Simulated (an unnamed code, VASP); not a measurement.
# Al35GeN36: VASP beside the unnamed code

Aim: how closely do two programs agree when they are given the same cell, functional and k mesh? The structure shown is the end of the VASP relaxation below.

Method: plane waves, with VASP 6.6.1 beside it; single point at PBEsol, in the unnamed code.

## (1) The structure

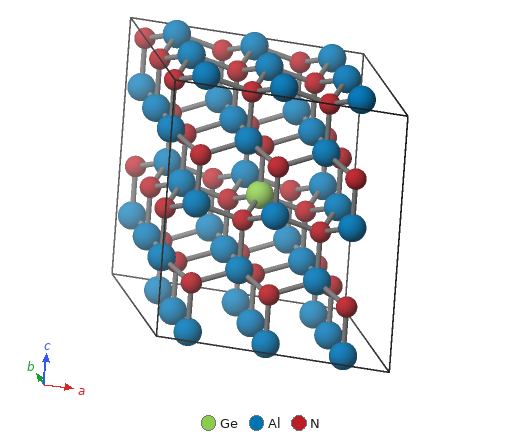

The starting structure, seen slightly off an axis (germanium green, aluminium blue, nitrogen red). Some periodic images of atoms are drawn too.

The cell holds 72 atoms: 1 Ge, 35 Al and 36 N. Its edges and angles: a = 9.337 Å, b = 9.337 Å, c = 9.976 Å, α = 90.0°, β = 90.0°, γ = 120.0°. It derives from AlN. Nearest the centre at fractional (0.222, 0.111, 0.250): Ge1 at 0.01 Å, N61 at 1.89 Å, N59 at 1.89 Å, N55 at 1.89 Å, N37 at 1.90 Å, N38 at 3.08 Å, Al23 at 3.10 Å, Al19 at 3.10 Å. The cell carries charge +1.

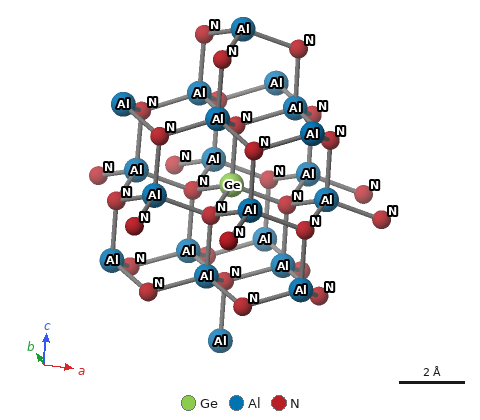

The atoms within 5 Å of the centre.

Structure file:

```xyz
72
Lattice="9.3375 0.0000 0.0000 -4.6687 8.0865 0.0000 0.0000 0.0000 9.9755" Properties=species:S:1:pos:R:3 pbc="T T T"
Ge    1.5546    0.8988    2.4951
Al    1.5579    0.8991    7.4807
Al   -0.0043    3.6184    2.4967
Al   -0.0005    3.5991    7.4765
Al   -1.5369    6.2760    2.4958
Al   -1.5507    6.2871    7.4762
Al    4.6881    0.8851    2.4960
Al    4.6746    0.8953    7.4760
Al    3.1088    3.6205    2.4962
Al    3.1123    3.6009    7.4766
Al    1.5515    6.2882    2.4889
Al    1.5555    6.2883    7.4778
Al    7.7565    0.8833    2.4968
Al    7.7773    0.8939    7.4773
Al    6.2212    3.5935    2.4937
Al    6.2244    3.5935    7.4758
Al    4.6431    6.2777    2.4962
Al    4.6644    6.2877    7.4758
Al   -0.0246    1.8112    5.0011
Al   -0.0045    1.7988    9.9331
Al   -1.5601    4.4917    4.9886
Al   -1.5609    4.4911    9.9609
Al   -3.1129    7.1606    5.0007
Al   -3.1135    7.1844    9.9329
Al    3.1372    1.8117    5.0015
Al    3.1157    1.7990    9.9328
Al    1.5550    4.4952    4.9891
Al    1.5541    4.4941    9.9653
Al    0.0030    7.1859    4.9880
Al    0.0012    7.1865    9.9643
Al    6.2253    1.7986    4.9884
Al    6.2244    1.7986    9.9616
Al    4.6705    4.4916    4.9873
Al    4.6703    4.4909    9.9608
Al    3.1087    7.1850    4.9899
Al    3.1091    7.1854    9.9648
N     1.5563    0.8994    4.3930
N     1.5557    0.8987    9.3853
N    -0.0012    3.5928    4.3912
N    -0.0025    3.5945    9.3823
N    -1.5576    6.2911    4.3903
N    -1.5570    6.2891    9.3821
N     4.6668    0.8983    4.3907
N     4.6687    0.8981    9.3820
N     3.1106    3.5930    4.3908
N     3.1114    3.5948    9.3827
N     1.5558    6.2885    4.3900
N     1.5551    6.2882    9.3816
N     7.7830    0.8970    4.3911
N     7.7804    0.8971    9.3832
N     6.2243    3.5932    4.3930
N     6.2236    3.5927    9.3788
N     4.6689    6.2917    4.3905
N     4.6679    6.2891    9.3820
N     0.0020    1.7927    1.8944
N     0.0036    1.7944    6.8914
N    -1.5632    4.4897    1.8938
N    -1.5568    4.4924    6.8875
N    -3.1154    7.1943    1.8939
N    -3.1114    7.1924    6.8902
N     3.1046    1.7945    1.8935
N     3.1107    1.7963    6.8912
N     1.5513    4.4897    1.8971
N     1.5553    4.4920    6.8881
N    -0.0047    7.1885    1.8963
N     0.0006    7.1876    6.8873
N     6.2228    1.7995    1.8949
N     6.2267    1.7964    6.8873
N     4.6681    4.4915    1.8943
N     4.6690    4.4933    6.8865
N     3.1093    7.1872    1.8964
N     3.1115    7.1866    6.8888
```

## (2) VASP: relaxation, PBEsol

This run makes the geometry at which the two programs are then compared.

Lines of VASP's logs that name or quote its potential files are left out.

Contents of INCAR:

```
SYSTEM = Al35GeN36
PREC = Normal
ENCUT = 400
EDIFF = 1E-05
NELM = 120
ISMEAR = 0
SIGMA = 0.05
LREAL = Auto
ALGO = Fast
GGA = PS
NELECT = 288
NBANDS = 200
LORBIT = 11
LWAVE = True
LCHARG = .FALSE.
NCORE = 8
IBRION = 2
NSW = 50
ISIF = 2
EDIFFG = -0.03
POTIM = 0.4
MAXMIX = 40
ISYM = 0
```

Contents of POSCAR:

```
Al35GeN36
1.0
    9.3374572275      0.0000000000      0.0000000000
   -4.6687286136      8.0864751657      0.0000000000
    0.0000000000      0.0000000000      9.9755498132
Ge Al N
1 35 36
Direct
    0.2248566000      0.1141592300      0.2505886700
    0.2222222200      0.1111111100      0.7495949300
    0.2215750100      0.4466003300      0.2506913300
    0.2222222200      0.4444444400      0.7495949300
    0.2195539000      0.7771734000      0.2481450300
    0.2222222200      0.7777777800      0.7495949300
    0.5525663100      0.1101569500      0.2496194200
    0.5555555600      0.1111111100      0.7495949300
    0.5433409300      0.4374364000      0.2490693300
    0.5555555600      0.4444444400      0.7495949300
    0.5555555600      0.7777777800      0.2495949300
    0.5555555600      0.7777777800      0.7495949300
    0.8841803600      0.1049969200      0.2500985600
    0.8888888900      0.1111111100      0.7495949300
    0.8888888900      0.4444444400      0.2495949300
    0.8888888900      0.4444444400      0.7495949300
    0.8924495900      0.7810839200      0.2505598300
    0.8888888900      0.7777777800      0.7495949300
    0.1119476300      0.2182460000      0.5023450600
    0.1087302800      0.2175894900      0.9986509200
    0.1111111100      0.5555555600      0.4995949300
    0.1111111100      0.5555555600      0.9995949300
    0.1132766300      0.8917066300      0.4946364400
    0.1142000800      0.8934322000      0.9987001600
    0.4432347800      0.2250129700      0.5003571300
    0.4466824400      0.2209415100      0.9951385800
    0.4444444400      0.5555555600      0.4995949300
    0.4444444400      0.5555555600      0.9995949300
    0.4444444400      0.8888888900      0.4995949300
    0.4444444400      0.8888888900      0.9995949300
    0.7777777800      0.2222222200      0.4995949300
    0.7777777800      0.2222222200      0.9995949300
    0.7777777800      0.5555555600      0.4995949300
    0.7777777800      0.5555555600      0.9995949300
    0.7777777800      0.8888888900      0.4995949300
    0.7777777800      0.8888888900      0.9995949300
    0.2276491700      0.1106982300      0.4383343100
    0.2223306400      0.1104009900      0.9429677600
    0.2222222200      0.4444444400      0.4404050700
    0.2222222200      0.4444444400      0.9404050700
    0.2222222200      0.7777777800      0.4404050700
    0.2222222200      0.7777777800      0.9404050700
    0.5555555600      0.1111111100      0.4404050700
    0.5555555600      0.1111111100      0.9404050700
    0.5555555600      0.4444444400      0.4404050700
    0.5555555600      0.4444444400      0.9404050700
    0.5555555600      0.7777777800      0.4404050700
    0.5555555600      0.7777777800      0.9404050700
    0.8888888900      0.1111111100      0.4404050700
    0.8888888900      0.1111111100      0.9404050700
    0.8888888900      0.4444444400      0.4404050700
    0.8888888900      0.4444444400      0.9404050700
    0.8888888900      0.7777777800      0.4404050700
    0.8888888900      0.7777777800      0.9404050700
    0.1095185200      0.2230811000      0.1925106700
    0.1111111100      0.2222222200      0.6904050700
    0.1111111100      0.5555555600      0.1904050700
    0.1111111100      0.5555555600      0.6904050700
    0.1072818100      0.8919667300      0.1886766300
    0.1111111100      0.8888888900      0.6904050700
    0.4463274200      0.2228201100      0.1876015500
    0.4444444400      0.2222222200      0.6904050700
    0.4444444400      0.5555555600      0.1904050700
    0.4444444400      0.5555555600      0.6904050700
    0.4444444400      0.8888888900      0.1904050700
    0.4444444400      0.8888888900      0.6904050700
    0.7777777800      0.2222222200      0.1904050700
    0.7777777800      0.2222222200      0.6904050700
    0.7777777800      0.5555555600      0.1904050700
    0.7777777800      0.5555555600      0.6904050700
    0.7777777800      0.8888888900      0.1904050700
    0.7777777800      0.8888888900      0.6904050700
```

Contents of KPOINTS:

```
Automatic mesh
0
Gamma
2 2 1
0 0 0
```

PAW data sets: Ge, Al and N (PBE family, release 64).

Run with:

```
$ mpirun -np 8 vasp_std
```

Numbers of over 12 decimals in the logs are rounded to 6 here.

The program printed:

```text
[banner, memory and clock lines left out]
running    8 mpi-ranks, on    1 nodes
[...]
|                                                                             |
|           W    W    AA    RRRRR   N    N  II  N    N   GGGG   !!!           |
|           W    W   A  A   R    R  NN   N  II  NN   N  G    G  !!!           |
|           W    W  A    A  R    R  N N  N  II  N N  N  G       !!!           |
|           W WW W  AAAAAA  RRRRR   N  N N  II  N  N N  G  GGG   !            |
|           WW  WW  A    A  R   R   N   NN  II  N   NN  G    G                |
|           W    W  A    A  R    R  N    N  II  N    N   GGGG   !!!           |
|                                                                             |
|     For optimal performance we recommend to set                             |
|       NCORE = 2 up to number-of-cores-per-socket                            |
|     NCORE specifies how many cores store one orbital (NPAR=cpu/NCORE).      |
|     This setting can greatly improve the performance of VASP for DFT.       |
[...]
RMM:  17    -0.569666878810E+03    0.51264E-03   -0.22908E-03  1602   0.823E-02    0.107E-01
RMM:  18    -0.569666805487E+03    0.73323E-04   -0.95752E-04  1600   0.510E-02    0.443E-02
RMM:  19    -0.569666797949E+03    0.75379E-05   -0.41436E-04  1584   0.329E-02    0.653E-03
RMM:  20    -0.569666804148E+03   -0.61988E-05   -0.59313E-05  1412   0.142E-02
   2 F= -.56966680E+03 E0= -.56966680E+03  d E =-.449194E+00
[... from here on, the cycles between the ionic steps are left out ...]
   3 F= -.56975276E+03 E0= -.56975276E+03  d E =-.535152E+00
   4 F= -.56981327E+03 E0= -.56981327E+03  d E =-.605046E-01
   5 F= -.56981397E+03 E0= -.56981397E+03  d E =-.612121E-01
   6 F= -.56982688E+03 E0= -.56982688E+03  d E =-.129087E-01
   7 F= -.56982872E+03 E0= -.56982872E+03  d E =-.147447E-01
   8 F= -.56983258E+03 E0= -.56983258E+03  d E =-.386016E-02
   9 F= -.56983270E+03 E0= -.56983270E+03  d E =-.398381E-02
  10 F= -.56983451E+03 E0= -.56983451E+03  d E =-.180541E-02
  11 F= -.56983468E+03 E0= -.56983468E+03  d E =-.197338E-02
  12 F= -.56983527E+03 E0= -.56983527E+03  d E =-.590075E-03
 trial-energy change:   -0.000590  1 .order   -0.000578   -0.000984   -0.000173
 step:   1.4644(harm=  1.4644)  dis= 0.00252  next Energy=  -569.835272 (dE=-0.597E-03)
 reached required accuracy - stopping structural energy minimisation
 writing wavefunctions
```

Hardware: 8 MPI ranks of Intel Xeon 6975P-C (Granite Rapids), shared host.

From OUTCAR (step 2):

```text
  FREE ENERGIE OF THE ION-ELECTRON SYSTEM (eV)
  ---------------------------------------------------
  free  energy   TOTEN  =      -569.8352655537 eV

  energy  without entropy=     -569.8352655537  energy(sigma->0) =     -569.83526555

 reached required accuracy - stopping structural energy minimisation
```

(Continued in part 2 of 2.)

[Lines on the potential files, build, host, timing and source positions are cut from VASP's logs without a mark.]

[Logs are printed without paths, hosts, clocks, repeated set-up lines and the standing remarks that a program may print on its own settings, such as how far it seeks lower states.]

[Hosts, paths, dates, database ids (printed as entryN), source tags and the programs' standing remarks are cut or masked in the printed files.]
